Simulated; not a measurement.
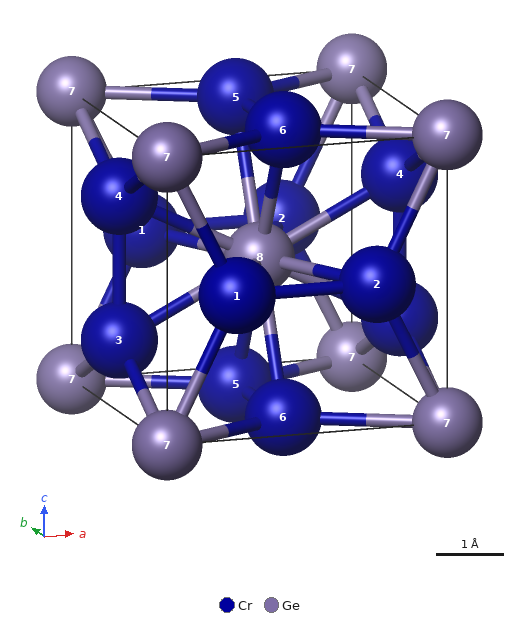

*The structure as given in the input (ball-and-stick view of the cell of the calculation, seen slightly off an axis; atoms are numbered from 1 in the order of the input). An atom can appear more than once, as a periodic image.*

Near neighbours in the periodic cell (some may lie outside the picture): Cr has 2 Cr at 2.23 Å and 4 Ge at 2.49 Å; Ge has 12 Cr at 2.49 Å.

## Run report: Cr₃Ge, single-point calculation

The run: single-point calculation of Cr₃Ge (8 atoms in the cell). Method and program: DFT PBEsol, scalar-relativistic, plane waves, PAW, no spin polarisation.

The structure derives from a Materials Project entry. Figures and captions count atoms from 1; the log counts them from 0 in places.

The input:
```yaml
crystal:
  lattice:
    - [4.4565236259, 0.0, 0.0]
    - [0.0, 4.4565236259, 0.0]
    - [0.0, 0.0, 4.4565236259]
  atoms:
    - { symbol: Cr, position: [0.25, 0.0, 0.5] }
    - { symbol: Cr, position: [0.75, 0.0, 0.5] }
    - { symbol: Cr, position: [0.0, 0.5, 0.25] }
    - { symbol: Cr, position: [0.0, 0.5, 0.75] }
    - { symbol: Cr, position: [0.5, 0.75, 0.0] }
    - { symbol: Cr, position: [0.5, 0.25, 0.0] }
    - { symbol: Ge, position: [0.0, 0.0, 0.0] }
    - { symbol: Ge, position: [0.5, 0.5, 0.5] }
basis:
  ecutwfc: 420
  fft_grid_basis: typed
kpoints:
  mp_grid: { grid: [8, 8, 8] }
hamiltonian:
  xc: pbesol
  pseudopotentials: { kind: paw }
scf:
  occupations: { method: gaussian, width: 0.05 }
output:
  forces: true
  stress: true
  eigenvalues: true
  bader: true
  write_density: true
  volumetric_format: npy
  elf: true
```

Run on 2 threads of Arm Neoverse N1, 98 GiB of memory available, shared host.

Launch command:
```bash
dft run input.yaml --threads 2 --pin off --max-ram 4096MiB --backend cpu --events-out ev --progress --plain --runs-dir out
```

What the program printed:
```
Engine: dft, aarch64-unknown-linux-gnu
Pseudopotentials: kind: paw
Pseudopotential: Cr, paw, valence charge 14, recommended cutoff 420 eV (normal), Cr.paw
Pseudopotential: Ge, paw, valence charge 14, recommended cutoff 420 eV (normal), Ge.paw
Functional definition: PBEsol
  exchange = pbesol_x
  correlation = pbesol_c
Crystal: 8 atoms, lattice volume = 88.509 Å³
Basis set: ecut = 420 eV, 1743 PW (Γ), exchange–correlation on 60×60×60 points (8 copies of the dense FFT grid, shifted against one another)
Bands: 68, of which v1, the nominal top of the filled ones, is band 56 counted from 1 (55 counted from 0)
Symmetry: 48 space group operations
Space group: Pm-3n (ITA 223), of the structure as read, at distance tolerance 4.5e-5 Å
k-points: 35 of 512
Non-local potential: Cr, projectors of the file, l = 0: 3, l = 1: 2, l = 2: 3, l = 3: 1
Non-local potential: Ge, projectors of the file, l = 0: 2, l = 1: 2, l = 2: 3, l = 3: 1
PAW form: soft (Blöchl's): semilocal exchange-correlation on the pseudo side does not see the compensation charge
PAW frozen core: Cr, regenerated for the run's functional, and the local potential with it (the file was generated under x = pbe(κ = 0.804, μ = 0.2195149727645171), c = pbe(β = 0.06672455060314922))
PAW frozen core: Ge, regenerated for the run's functional, and the local potential with it (the file was generated under x = pbe(κ = 0.804, μ = 0.2195149727645171), c = pbe(β = 0.06672455060314922))
PAW one-centre angular grid: Cr, 590 points (default); XC on 64 Gauss nodes
PAW one-centre angular grid: Ge, 590 points (default); XC on 64 Gauss nodes
Initial density: superposition of atomic densities (neutral atoms: chi_scale 0, normalization atom), corrected by the library's trained network
Initial wavefunctions: pseudopotential atomic-orbital guess
Functional: x = pbesol(κ = 0.804, μ = 0.12345679012345678), c = pbesol(β = 0.046)
SCF iter   1: F=—  HF=-28603.401329 eV  |F-HF|=—  |Δ(HF+E_count)|=         —  Δρ=1.42e-2  dr2=1.11e-1  ethr=1.77e-3  ⟨swp⟩=5.4  Hψ=7408  notcnv=0
preconditioner: auto → Kerker (q_TF=auto, 2.837 Å⁻¹)  [metal: Δε(μ)=0.005 eV  Ē_g=11.344 eV  σ=0.050 eV  W_gap=0.06  n_scr=32 (ndim 8)  ℏωp=31.6 eV  f_vac=0.000  D(μ)=5.47/eV (n_scr^D=56)]
SCF iter   2: F=—  HF=-28603.369158 eV  |F-HF|=—  |Δ(HF+E_count)|=   3.22e-2  Δρ=3.35e-3  dr2=4.90e-3  ethr=9.90e-5  ⟨swp⟩=3.0  Hψ=4775  notcnv=0  defer=179
SCF iter   3: F=—  HF=-28603.367896 eV  |F-HF|=—  |Δ(HF+E_count)|=   1.26e-3  Δρ=1.31e-3  dr2=7.30e-4  ethr=4.38e-6  ⟨swp⟩=2.0  Hψ=2664  notcnv=0  defer=179
SCF iter   4: F=—  HF=-28603.367770 eV  |F-HF|=—  |Δ(HF+E_count)|=   1.25e-4  Δρ=2.99e-4  dr2=7.52e-5  ethr=6.52e-7  ⟨swp⟩=2.2  Hψ=4085  notcnv=0  defer=179
SCF iter   5: F=—  HF=-28603.367975 eV  |F-HF|=—  |Δ(HF+E_count)|=   2.05e-4  Δρ=6.42e-5  dr2=5.00e-6  ethr=6.71e-8  ⟨swp⟩=2.0  Hψ=2950  notcnv=0  defer=179
SCF iter   6: F=—  HF=-28603.367974 eV  |F-HF|=—  |Δ(HF+E_count)|=   1.10e-6  Δρ=2.85e-5  dr2=4.17e-7  ethr=4.46e-9  ⟨swp⟩=2.0  Hψ=3325  notcnv=0  defer=179
SCF iter   7: F=—  HF=-28603.367974 eV  |F-HF|=—  |Δ(HF+E_count)|=   4.90e-8  Δρ=1.03e-5  dr2=7.07e-8  ethr=8.93e-11  ⟨swp⟩=8.0  Hψ=9364  notcnv=0
SCF iter   8: F=-28603.367974 eV  HF=-28603.367974 eV  |F-HF|=1.46e-9  |Δ(HF+E_count)|=   1.11e-7  Δρ=1.91e-6  dr2=2.41e-9  ethr=6.32e-11  ⟨swp⟩=4.1  Hψ=5933  notcnv=0
SCF 1 converged in 8 iterations: F = -28603.367974 eV  dr2 = 2.41e-9
  greatest PAW one-centre occupation: 1.000 electrons in one spin orbital (limit 2), on the Cr atom at site 5 (counted from 0), in its partial waves of l = 0
```

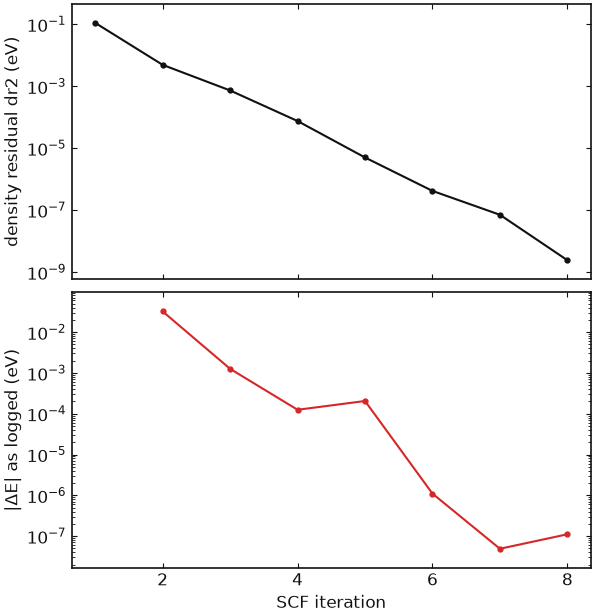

*Convergence of the self-consistent field: density residual dr2 and size of the energy change against the SCF iteration.*

The residual falls at every step.

```
SCF converged after 8 iterations
Free energy (F): -28603.367974 eV
Harris-Foulkes:  -28603.367974 eV  (|F-HF|=1.46e-9)
Internal energy: -28603.360508 eV  (E = F + TS)
E sigma→0 (E₀):  -28603.364241 eV
Entropy (-TS):   -0.007466 eV (-0.933 meV/atom)
Fermi energy:    20.467619 eV
--- Per-component energies (eV) ---
  E_band       = -753.992964
  E_kinetic    = 2316.788258
  E_local      = -10265.276884  (includes V_loc(G=0)·N_el)
  E_nonlocal   = 1334.390227
  E_hartree    = 4577.692381
  E_xc         = -996.602318
  E_vxc        = -1214.993959  (∫ρ·V_xc dr)
  E_paw        = -10973.101647  (= ΣΔE_a)
  E_vpaw       = -2080.290832  (= ΣTr[D̂ρ^β])
  E_aug_tail   = 0.003653  (compensation charges beyond the density's cutoff)
  E_ewald      = -14600.050047
  E_core_change = 2.795870  (= ΣΔE_core)
  E_smearing   = -0.007466  (= −TS)
  E_closure    = -0.000000  (closes the sum)
  Σ components = -28603.367974   (vs F -28603.367974, Δ=0.00e0)
--- Forces (eV/Å), atoms counted from 1 ---
  atom   1  Cr     0.00000000     0.00000000    -0.00000000
  atom   2  Cr    -0.00000000    -0.00000000    -0.00000000
  atom   3  Cr    -0.00000000    -0.00000000    -0.00000000
  atom   4  Cr    -0.00000000    -0.00000000    -0.00000000
  atom   5  Cr    -0.00000000     0.00000000    -0.00000000
  atom   6  Cr     0.00000000     0.00000000    -0.00000000
  atom   7  Ge     0.00000000    -0.00000000    -0.00000000
  atom   8  Ge     0.00000000    -0.00000000     0.00000000
  max |Σ_I F_I| component: 6.30e-17 eV/Å
--- Stress (GPa, compression-positive) ---
       13.421872       0.000000       0.000000
        0.000000      13.421872       0.000000
        0.000000       0.000000      13.421872
  P = ⅓ Tr σ = 13.4219 GPa (134.219 kbar)
--- Band table (eV; the first three rows and the last of 35) ---
  k-point 0: bands = ["-51.1203", "-51.0335", "-51.0335", "-50.7976", "-50.7976", "-50.7976", "-23.3193", "-23.3193", "-23.1866", "-22.6779", "-22.6779", "-22.6779", "-22.3648", "-22.3648", "-22.3648", "-22.3480", "-22.3480", "-22.3480", "-22.2674", "-22.2674", "-22.2674", "-21.7804", "-21.7804", "-21.7804", "-3.9836", "-3.9836", "-3.9746", "-3.9746", "-3.9642", "-3.9642", "-3.9642", "-3.9540", "-3.9540", "-3.9540", "8.2161", "10.6998", "15.4659", "15.4659", "15.4659", "15.9994", "15.9994", "15.9994", "16.6368", "16.6368", "17.2036", "17.2036", "17.2036", "17.2819", "18.1153", "18.7242", "18.7242", "18.7242", "19.2008", "19.2008", "21.1910", "21.1910", "21.1910", "21.9233", "21.9233", "22.1531", "22.1531", "22.1531", "22.1938", "22.1938", "22.1938", "22.9861", "22.9861", "23.4361"]
  k-point 1: bands = ["-51.1150", "-51.0360", "-51.0267", "-50.8076", "-50.7976", "-50.7976", "-23.3173", "-23.2908", "-23.1665", "-22.6763", "-22.6763", "-22.6634", "-22.3864", "-22.3864", "-22.3611", "-22.3597", "-22.3236", "-22.3236", "-22.2717", "-22.2717", "-22.2711", "-21.8402", "-21.7805", "-21.7805", "-3.9835", "-3.9828", "-3.9751", "-3.9745", "-3.9645", "-3.9645", "-3.9639", "-3.9549", "-3.9549", "-3.9544", "8.3270", "10.6463", "15.4087", "15.4897", "15.4897", "15.6927", "16.0397", "16.0397", "16.5284", "16.8935", "17.2242", "17.2242", "17.2925", "17.3791", "18.1494", "18.7191", "18.7555", "18.7555", "19.2288", "19.2470", "21.0935", "21.1556", "21.1556", "21.7794", "21.8349", "22.0889", "22.0889", "22.1607", "22.1607", "22.2549", "22.2633", "22.7209", "22.7284", "23.2552"]
  k-point 2: bands = ["-51.1015", "-51.0432", "-51.0056", "-50.8358", "-50.7976", "-50.7976", "-23.3113", "-23.2679", "-23.0488", "-22.6726", "-22.6726", "-22.6235", "-22.4063", "-22.4063", "-22.3933", "-22.3506", "-22.2984", "-22.2984", "-22.2817", "-22.2806", "-22.2806", "-22.0089", "-21.7809", "-21.7809", "-3.9830", "-3.9808", "-3.9764", "-3.9745", "-3.9654", "-3.9654", "-3.9629", "-3.9567", "-3.9567", "-3.9557", "8.6442", "10.4704", "15.0613", "15.1825", "15.5235", "15.5235", "16.1686", "16.1686", "16.7311", "17.3143", "17.3143", "17.3596", "17.4154", "17.6023", "18.2447", "18.6947", "18.7568", "18.7568", "19.2480", "19.3028", "20.7129", "21.0924", "21.0924", "21.5808", "21.6724", "21.9336", "21.9336", "22.0864", "22.1249", "22.1249", "22.3418", "22.3475", "22.3848", "23.0339"]
  k-point 34: bands = ["-50.9312", "-50.9312", "-50.9312", "-50.9312", "-50.9312", "-50.9312", "-22.6203", "-22.6203", "-22.5984", "-22.5984", "-22.5984", "-22.5984", "-22.5984", "-22.5984", "-22.3617", "-22.3617", "-22.3617", "-22.3617", "-22.3617", "-22.3617", "-22.3189", "-22.3189", "-22.3189", "-22.3189", "-3.9766", "-3.9766", "-3.9766", "-3.9766", "-3.9675", "-3.9675", "-3.9675", "-3.9675", "-3.9675", "-3.9675", "10.5522", "10.5522", "15.2984", "15.2984", "15.2984", "15.2984", "15.2984", "15.2984", "18.0438", "18.0438", "18.0438", "18.0438", "18.0438", "18.0438", "19.3123", "19.3123", "19.3123", "19.3123", "19.3134", "19.3134", "19.3134", "19.3134", "19.3134", "19.3134", "21.3149", "21.3149", "21.3149", "21.3149", "21.3149", "21.3149", "22.1242", "22.1242", "22.1242", "22.1242"]
--- Bader charges: 8 sites ---
  site symbol  charge [e]  shift [e]
     0     Cr      0.2442     0.0008
     1     Cr      0.2442     0.0008
     2     Cr      0.2442     0.0008
     3     Cr      0.2442     0.0008
     4     Cr      0.2442     0.0008
     5     Cr      0.2442     0.0008
     6     Ge     -0.7326     0.0024
     7     Ge     -0.7327     0.0024
  estimated error of the sums over rays = 4.8e-4 e
```

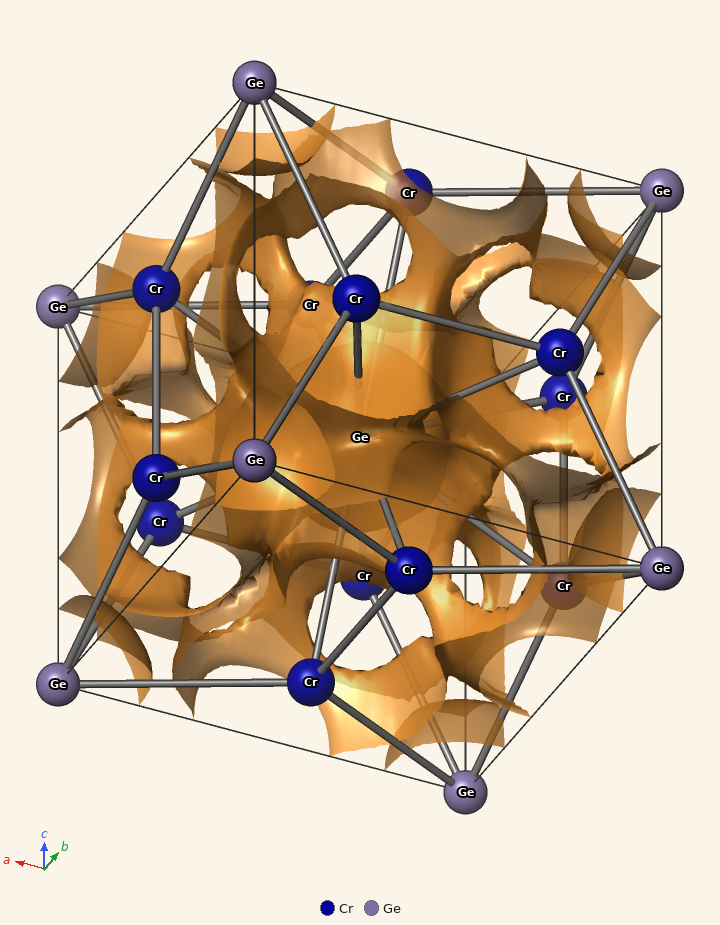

*Isosurface of the ELF at 0.4 (orange), seen at an oblique angle. Core shells and regions of very low density are left out. Sticks mark near contacts. The outline is the cell set on symmetry axes.*

Profiles from the grid: Cr–Cr (2.23 Å): the ELF is about 0.25 at the midpoint (no shared electron pair). Cr–Ge (2.49 Å): the ELF is about 0.30 at the midpoint; no localised pair between them. The fields are those of the smooth PAW valence density.

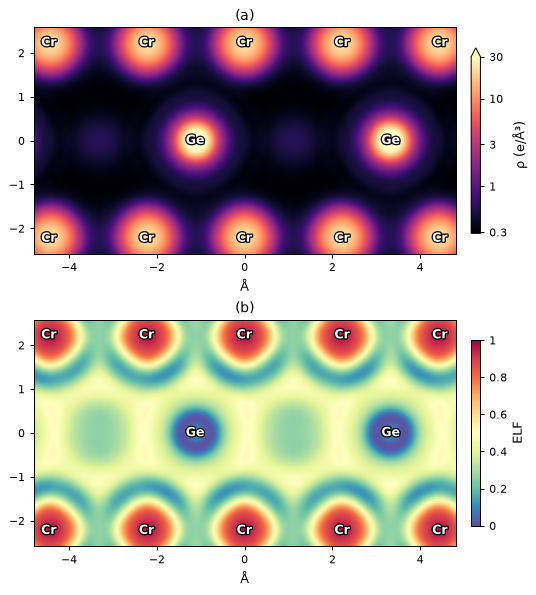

*(a) valence electron density; (b) ELF on the (100) plane of the conventional cell.*

The section cuts through Cr and Ge sites. Cr–Cr (2.23 Å): ρ is about 0.59 e/Å³ halfway; the ELF is about 0.25 at the midpoint; no localised pair between them. Cr–Ge (2.49 Å): ρ is about 0.36 e/Å³ halfway; the ELF is about 0.30 at the midpoint; no localised pair between them. Away from the nuclei the density in this plane falls to 0.29 e/Å³ at its lowest. The strong features right at Cr lie inside the PAW spheres (semicore, d or f shells) and say nothing about bonding.

Results in brief:

```csv
quantity,value
outcome,converged
space group (tolerance 0.01 Å),Pm-3n (223)
electrons treated,112
free energy,−28603.3680 eV
Fermi energy,20.468 eV
gap on the k-point mesh,none (metallic)
pressure,13.42 GPa
largest force (length of the vector),under 0.001 eV/Å
wall time,59 s (CPU time 1.9 min)
peak memory,0.49 GiB
```

The run has no spin polarisation, so a magnetic state may lie lower. The cell is under a pressure of 13.4 GPa at this level, so it is not at its equilibrium volume.
